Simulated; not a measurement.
**Geometry relaxation, with input and output: ScGa₃ (part 1 of 2)**

System: ScGa₃ (4 atoms in the cell).
Method: DFT LDA, scalar-relativistic, plane waves, PAW, no spin polarisation.

The structure derives from an entry of the Crystallography Open Database.

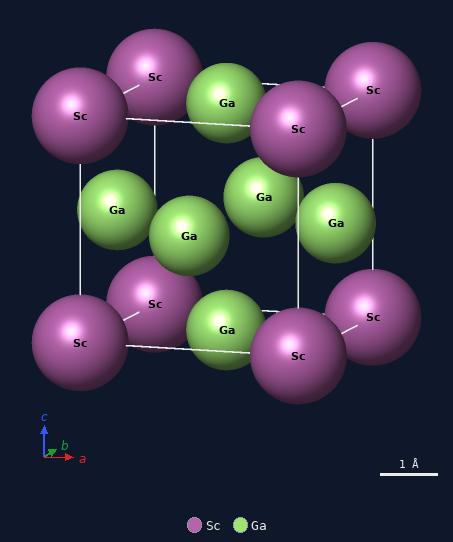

The input geometry (spheres-only view of the cell of the calculation, seen slightly off an axis). An atom can appear more than once, as a periodic image.

The input
```yaml
crystal:
  lattice:
    - [4.095, 0.0, 0.0]
    - [0.0, 4.095, 0.0]
    - [0.0, 0.0, 4.095]
  atoms:
    - { symbol: Sc, position: [0.0, 0.0, 0.0] }
    - { symbol: Ga, position: [0.0, 0.5, 0.5] }
    - { symbol: Ga, position: [0.5, 0.0, 0.5] }
    - { symbol: Ga, position: [0.5, 0.5, 0.0] }
basis:
  ecutwfc: 420
kpoints:
  mp_grid: { grid: [10, 10, 10] }
hamiltonian:
  xc: lda
scf:
  occupations: { method: gaussian, width: 0.1 }
output:
  forces: true
  stress: true
  eigenvalues: true
  write_density: true
  write_potential: true
  elf: true
  volumetric_format: npy
relax:
  adjacent_minimum: "off"
  f_tol: 0.005
  max_steps: 80
  cell: { stress_tol: 0.05 }
```

Command:
```bash
dft run input.yaml --threads 1 --pin off --max-ram 3072MiB --backend cpu --events-out ev --progress --plain --runs-dir out
```

Log
```
Engine: dft, aarch64-unknown-linux-gnu
Pseudopotentials: kind: paw
Pseudopotential: Sc, paw, valence charge 11, recommended cutoff 420 eV (normal), Sc.paw
Pseudopotential: Ga, paw, valence charge 13, recommended cutoff 420 eV (normal), Ga.paw
Functional definition: SPW92
  exchange = slater_x
  correlation = pw_c
Crystal: 4 atoms, lattice volume = 68.669 Å³
Basis set: ecut = 420 eV, 1357 PW (Γ)
Bands: 30, of which v1, the nominal top of the filled ones, is band 25 counted from 1 (24 counted from 0)
Symmetry: 48 space group operations
Space group: Pm-3m (ITA 221), of the structure as read, at distance tolerance 4.1e-5 Å
k-points: 56 of 1000
Non-local potential: Sc, projectors of the file, l = 0: 3, l = 1: 2, l = 2: 3, l = 3: 1
Non-local potential: Ga, projectors of the file, l = 0: 2, l = 1: 2, l = 2: 3, l = 3: 1
PAW form: soft (Blöchl's): semilocal exchange-correlation on the pseudo side does not see the compensation charge
PAW frozen core: Sc, regenerated for the run's functional, and the local potential with it (the file was generated under x = pbe(κ = 0.804, μ = 0.2195149727645171), c = pbe(β = 0.06672455060314922))
PAW frozen core: Ga, regenerated for the run's functional, and the local potential with it (the file was generated under x = pbe(κ = 0.804, μ = 0.2195149727645171), c = pbe(β = 0.06672455060314922))
PAW one-centre angular grid: Sc, 590 points (default); XC on 64 Gauss nodes
PAW one-centre angular grid: Ga, 590 points (default); XC on 64 Gauss nodes
Initial density: superposition of atomic densities (neutral atoms: chi_scale 0, normalization atom), corrected by the library's trained network
Initial wavefunctions: pseudopotential atomic-orbital guess
Functional: x = slater, c = lda
SCF iter   1: F=—  HF=-13212.164222 eV  |F-HF|=—  |Δ(HF+E_count)|=         —  Δρ=6.18e-3  dr2=1.48e-2  ethr=1.77e-3  ⟨swp⟩=5.5  Hψ=6826  notcnv=0
preconditioner: auto → Kerker (q_TF=auto, 2.588 Å⁻¹)  [metal: Δε(μ)=0.058 eV  Ē_g=15.891 eV  σ=0.100 eV  W_gap=0.31  n_scr=18 (ndim 8)  ℏωp=31.0 eV  f_vac=0.000  D(μ)=1.72/eV (n_scr^D=6)]
SCF iter   2: F=—  HF=-13212.161451 eV  |F-HF|=—  |Δ(HF+E_count)|=   2.77e-3  Δρ=3.19e-3  dr2=6.36e-3  ethr=2.96e-5  ⟨swp⟩=2.3  Hψ=3089  notcnv=0
SCF iter   3: F=—  HF=-13212.160297 eV  |F-HF|=—  |Δ(HF+E_count)|=   1.15e-3  Δρ=1.51e-3  dr2=1.59e-3  ethr=1.27e-5  ⟨swp⟩=2.0  Hψ=2689  notcnv=0
SCF iter   4: F=—  HF=-13212.159648 eV  |F-HF|=—  |Δ(HF+E_count)|=   6.49e-4  Δρ=3.56e-4  dr2=9.91e-5  ethr=3.17e-6  ⟨swp⟩=2.0  Hψ=2823  notcnv=0  defer=1
SCF iter   5: F=—  HF=-13212.159622 eV  |F-HF|=—  |Δ(HF+E_count)|=   2.66e-5  Δρ=1.56e-4  dr2=1.84e-5  ethr=1.98e-7  ⟨swp⟩=2.8  Hψ=3042  notcnv=0  defer=1
SCF iter   6: F=—  HF=-13212.159618 eV  |F-HF|=—  |Δ(HF+E_count)|=   3.72e-6  Δρ=3.38e-5  dr2=8.35e-7  ethr=3.67e-8  ⟨swp⟩=2.0  Hψ=1969  notcnv=0  defer=1
SCF iter   7: F=-13212.159618 eV  HF=-13212.159618 eV  |F-HF|=1.23e-9  |Δ(HF+E_count)|=   1.18e-7  Δρ=5.15e-6  dr2=1.64e-8  ethr=2.00e-10  ⟨swp⟩=7.2  Hψ=10161  notcnv=0
SCF 1 converged in 7 iterations: F = -13212.159618 eV  dr2 = 1.64e-8
  greatest PAW one-centre occupation: 0.998 electrons in one spin orbital (limit 2), on the Sc atom at site 0 (counted from 0), in its partial waves of l = 0
relax step   1: F+E_penalty+E_count = -13212.15961798 eV  Δ(F+E_penalty+E_count) = +0.000e0 eV  max|allowed force component| = 1.934e-28 eV/Å  Δτ_max = 0.0000 Å  P = -5.647 GPa  Ω = 68.669 Å³  (7 SCF iters, dr2 threshold 1.00e-7 eV, accepted)
Crystal: 4 atoms, lattice volume = 61.360 Å³
Basis set: ecut = 420 eV, 1213 PW (Γ)
Initial density: handed on by an earlier stage of this run
Initial wavefunctions: those handed on with the density
iter 1 solved again at ethr=3.95e-4 eV; its pass at ethr=3.10e-3 eV (dr2=1.97e-1 eV) is discarded
SCF iter   1: F=—  HF=-13212.266769 eV  |F-HF|=—  |Δ(HF+E_count)|=         —  Δρ=1.14e-2  dr2=1.98e-1  ethr=3.95e-4  ⟨swp⟩=1.0  Hψ=8315  notcnv=0
preconditioner: auto → Kerker (q_TF=auto, 2.637 Å⁻¹)  [metal: Δε(μ)=0.071 eV  Ē_g=16.050 eV  σ=0.100 eV  W_gap=0.37  n_scr=18 (ndim 8)  ℏωp=32.8 eV  f_vac=0.000  D(μ)=1.44/eV (n_scr^D=6)]
SCF iter   2: F=—  HF=-13212.230087 eV  |F-HF|=—  |Δ(HF+E_count)|=   3.67e-2  Δρ=4.33e-3  dr2=2.83e-2  ethr=3.95e-4  ⟨swp⟩=2.0  Hψ=2123  notcnv=0
SCF iter   3: F=—  HF=-13212.221767 eV  |F-HF|=—  |Δ(HF+E_count)|=   8.32e-3  Δρ=2.44e-3  dr2=7.26e-3  ethr=5.66e-5  ⟨swp⟩=2.9  Hψ=2865  notcnv=0
SCF iter   4: F=—  HF=-13212.219571 eV  |F-HF|=—  |Δ(HF+E_count)|=   2.20e-3  Δρ=9.07e-4  dr2=5.58e-4  ethr=1.45e-5  ⟨swp⟩=2.0  Hψ=2855  notcnv=0
SCF iter   5: F=—  HF=-13212.219368 eV  |F-HF|=—  |Δ(HF+E_count)|=   2.03e-4  Δρ=3.27e-4  dr2=6.84e-5  ethr=1.12e-6  ⟨swp⟩=2.0  Hψ=2862  notcnv=0
SCF iter   6: F=—  HF=-13212.219352 eV  |F-HF|=—  |Δ(HF+E_count)|=   1.51e-5  Δρ=7.61e-5  dr2=5.15e-6  ethr=1.37e-7  ⟨swp⟩=2.9  Hψ=2896  notcnv=0
SCF iter   7: F=-13212.219352 eV  HF=-13212.219352 eV  |F-HF|=1.44e-7  |Δ(HF+E_count)|=   2.38e-7  Δρ=2.56e-5  dr2=3.71e-7  ethr=8.00e-10  ⟨swp⟩=6.0  Hψ=10928  notcnv=0
SCF 2 converged in 7 iterations: F = -13212.219352 eV  dr2 = 3.71e-7
relax step   2: F+E_penalty+E_count = -13212.21935202 eV  Δ(F+E_penalty+E_count) = -5.973e-2 eV  max|allowed force component| = 5.101e-29 eV/Å  Δτ_max = 0.0000 Å  P = +4.068 GPa  Ω = 61.360 Å³  energy of the carried Pulay correction = +1.375e-3 eV  (7 SCF iters, dr2 threshold 4.00e-7 eV, accepted)
Crystal: 4 atoms, lattice volume = 64.222 Å³
Basis set: ecut = 420 eV, 1237 PW (Γ)
iter 1 solved again at ethr=7.50e-5 eV; its pass at ethr=3.10e-3 eV (dr2=3.75e-2 eV) is discarded
SCF iter   1: F=—  HF=-13212.259288 eV  |F-HF|=—  |Δ(HF+E_count)|=         —  Δρ=4.80e-3  dr2=3.75e-2  ethr=7.50e-5  ⟨swp⟩=1.0  Hψ=8248  notcnv=0
preconditioner: auto → Resta (q_TF=auto, 2.617 Å⁻¹)  ε∞=4.9  [insulator: Δε(μ)=0.102 eV  Ē_g=16.267 eV  σ=0.100 eV  W_gap=0.53  n_scr=18 (ndim 8)  ℏωp=32.1 eV  f_vac=0.000  D(μ)=1.43/eV (n_scr^D=6)  ε∞_Penn≈4.9]
SCF iter   2: F=—  HF=-13212.250994 eV  |F-HF|=—  |Δ(HF+E_count)|=   8.29e-3  Δρ=1.52e-3  dr2=1.68e-3  ethr=7.49e-5  ⟨swp⟩=2.1  Hψ=2394  notcnv=0
preconditioner: auto → Kerker (q_TF=auto, 2.617 Å⁻¹)  [metal: Δε(μ)=0.048 eV  Ē_g=16.165 eV  σ=0.100 eV  W_gap=0.26  n_scr=18 (ndim 8)  ℏωp=32.1 eV  f_vac=0.000  D(μ)=1.38/eV (n_scr^D=6)]
SCF iter   3: F=—  HF=-13212.250223 eV  |F-HF|=—  |Δ(HF+E_count)|=   7.72e-4  Δρ=9.34e-4  dr2=8.95e-4  ethr=3.37e-6  ⟨swp⟩=2.2  Hψ=2862  notcnv=0
SCF iter   4: F=—  HF=-13212.249899 eV  |F-HF|=—  |Δ(HF+E_count)|=   3.23e-4  Δρ=3.34e-4  dr2=4.94e-5  ethr=1.79e-6  ⟨swp⟩=2.0  Hψ=2829  notcnv=0
SCF iter   5: F=—  HF=-13212.249877 eV  |F-HF|=—  |Δ(HF+E_count)|=   2.29e-5  Δρ=1.27e-4  dr2=7.02e-6  ethr=9.87e-8  ⟨swp⟩=2.0  Hψ=2825  notcnv=0
SCF iter   6: F=—  HF=-13212.249877 eV  |F-HF|=—  |Δ(HF+E_count)|=   1.10e-7  Δρ=2.37e-5  dr2=4.09e-7  ethr=1.40e-8  ⟨swp⟩=2.0  Hψ=2831  notcnv=0
SCF iter   7: F=-13212.249877 eV  HF=-13212.249877 eV  |F-HF|=1.06e-8  |Δ(HF+E_count)|=   4.56e-8  Δρ=6.81e-6  dr2=3.53e-8  ethr=8.00e-10  ⟨swp⟩=7.8  Hψ=10126  notcnv=0
the search or the solves at the SCF's close seem to have found levels that the self-consistency loop had missed (the run counts 1). By its estimate they hold under 1e-12 electrons; where the run keeps them, the occupations were computed again with them
SCF 3 converged in 7 iterations: F = -13212.249877 eV  dr2 = 3.53e-8
relax step   3: F+E_penalty+E_count = -13212.24987658 eV  Δ(F+E_penalty+E_count) = -3.052e-2 eV  max|allowed force component| = 1.104e-29 eV/Å  Δτ_max = 0.0000 Å  P = -0.443 GPa  Ω = 64.222 Å³  energy of the carried Pulay correction = +8.185e-4 eV  (7 SCF iters, dr2 threshold 4.00e-7 eV, accepted)
Crystal: 4 atoms, lattice volume = 63.919 Å³
iter 1 solved again at ethr=6.81e-7 eV; its pass at ethr=3.10e-3 eV (dr2=3.41e-4 eV) is discarded
SCF iter   1: F=—  HF=-13212.250450 eV  |F-HF|=—  |Δ(HF+E_count)|=         —  Δρ=4.70e-4  dr2=3.55e-4  ethr=6.81e-7  ⟨swp⟩=2.4  Hψ=7298  notcnv=0
preconditioner: auto → Kerker (q_TF=auto, 2.619 Å⁻¹)  [metal: Δε(μ)=0.054 eV  Ē_g=16.151 eV  σ=0.100 eV  W_gap=0.29  n_scr=18 (ndim 8)  ℏωp=32.2 eV  f_vac=0.000  D(μ)=1.37/eV (n_scr^D=6)]
SCF iter   2: F=—  HF=-13212.250383 eV  |F-HF|=—  |Δ(HF+E_count)|=   6.67e-5  Δρ=1.87e-4  dr2=5.77e-5  ethr=6.81e-7  ⟨swp⟩=2.1  Hψ=1940  notcnv=0
SCF iter   3: F=—  HF=-13212.250366 eV  |F-HF|=—  |Δ(HF+E_count)|=   1.69e-5  Δρ=1.05e-4  dr2=1.39e-5  ethr=1.15e-7  ⟨swp⟩=2.8  Hψ=2871  notcnv=0
SCF iter   4: F=—  HF=-13212.250362 eV  |F-HF|=—  |Δ(HF+E_count)|=   4.27e-6  Δρ=3.97e-5  dr2=1.15e-6  ethr=2.77e-8  ⟨swp⟩=2.0  Hψ=2859  notcnv=0
SCF iter   5: F=-13212.250361 eV  HF=-13212.250361 eV  |F-HF|=5.47e-8  |Δ(HF+E_count)|=   4.06e-7  Δρ=1.44e-5  dr2=1.33e-7  ethr=8.00e-10  ⟨swp⟩=8.3  Hψ=12878  notcnv=0
SCF 4 converged in 5 iterations: F = -13212.250361 eV  dr2 = 1.33e-7
relax step   4: F+E_penalty+E_count = -13212.25036123 eV  Δ(F+E_penalty+E_count) = -4.847e-4 eV  max|allowed force component| = 9.532e-30 eV/Å  Δτ_max = 0.0000 Å  P = -0.006 GPa  Ω = 63.919 Å³  energy of the carried Pulay correction = +8.764e-4 eV  (5 SCF iters, dr2 threshold 4.00e-7 eV, accepted)
Initial wavefunctions: pseudopotential atomic-orbital guess (no wavefunctions were taken with the density)
iter 1 solved again at ethr=5.78e-9 eV; its pass at ethr=3.10e-3 eV (dr2=2.89e-6 eV) is discarded
SCF iter   1: F=—  HF=-13212.249523 eV  |F-HF|=—  |Δ(HF+E_count)|=         —  Δρ=6.16e-5  dr2=8.29e-7  ethr=5.78e-9  ⟨swp⟩=3.0  Hψ=10441  notcnv=0
preconditioner: auto → Kerker (q_TF=auto, 2.619 Å⁻¹)  [metal: Δε(μ)=0.051 eV  Ē_g=16.163 eV  σ=0.100 eV  W_gap=0.27  n_scr=18 (ndim 8)  ℏωp=32.2 eV  f_vac=0.000  D(μ)=1.37/eV (n_scr^D=6)]
SCF iter   2: F=—  HF=-13212.249523 eV  |F-HF|=—  |Δ(HF+E_count)|=   4.36e-7  Δρ=6.27e-5  dr2=1.29e-6  ethr=1.66e-9  ⟨swp⟩=2.0  Hψ=2825  notcnv=0
SCF iter   3: F=—  HF=-13212.249523 eV  |F-HF|=—  |Δ(HF+E_count)|=   1.26e-7  Δρ=2.14e-5  dr2=1.69e-7  ethr=1.66e-9  ⟨swp⟩=2.0  Hψ=2682  notcnv=0
SCF iter   4: F=—  HF=-13212.249522 eV  |F-HF|=—  |Δ(HF+E_count)|=   1.60e-7  Δρ=3.82e-6  dr2=1.29e-8  ethr=3.38e-10  ⟨swp⟩=2.0  Hψ=2773  notcnv=0
SCF iter   5: F=—  HF=-13212.249522 eV  |F-HF|=—  |Δ(HF+E_count)|=   9.05e-9  Δρ=1.60e-6  dr2=1.82e-9  ethr=2.57e-11  ⟨swp⟩=2.0  Hψ=2863  notcnv=0
SCF iter   6: F=—  HF=-13212.249522 eV  |F-HF|=—  |Δ(HF+E_count)|=  5.35e-10  Δρ=3.86e-7  dr2=1.75e-10  ethr=3.65e-12  ⟨swp⟩=2.0  Hψ=3087  notcnv=0
SCF iter   7: F=-13212.249522 eV  HF=-13212.249522 eV  |F-HF|=9.09e-12  |Δ(HF+E_count)|=  1.09e-11  Δρ=8.96e-8  dr2=9.29e-12  ethr=1.00e-12  ⟨swp⟩=5.1  Hψ=6547  notcnv=0
SCF 5 converged in 7 iterations: F = -13212.249522 eV  dr2 = 9.29e-12
relax step   5: F+E_penalty+E_count = -13212.24952249 eV  Δ(F+E_penalty+E_count) = +8.387e-4 eV  max|allowed force component| = 6.048e-30 eV/Å  Δτ_max = 0.0000 Å  P = -0.009 GPa  Ω = 63.919 Å³  stress off target by 9.42e-3 GPa  SCF on the basis re-selected at this cell (its energy is not comparable with the rows above)  (7 SCF iters)
```

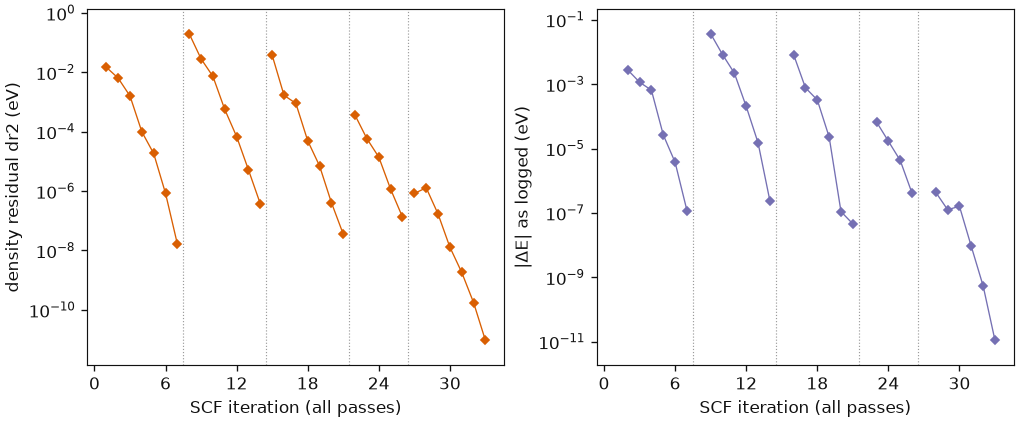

Convergence of the self-consistent field: density residual dr2 and size of the energy change against the SCF iteration. The dotted lines part the SCF passes of the relaxation: geometry steps, rejected trials and re-solves on a re-selected basis. The 5 passes take 5 to 7 iterations each, 33 in all.

Timing: a run of the LDA cell relaxation behind this (4 atoms in its input) took 35 s on one thread of Arm Neoverse V2, with a peak memory of 0.39 GiB. The host was shared with other jobs. The program was a development build.
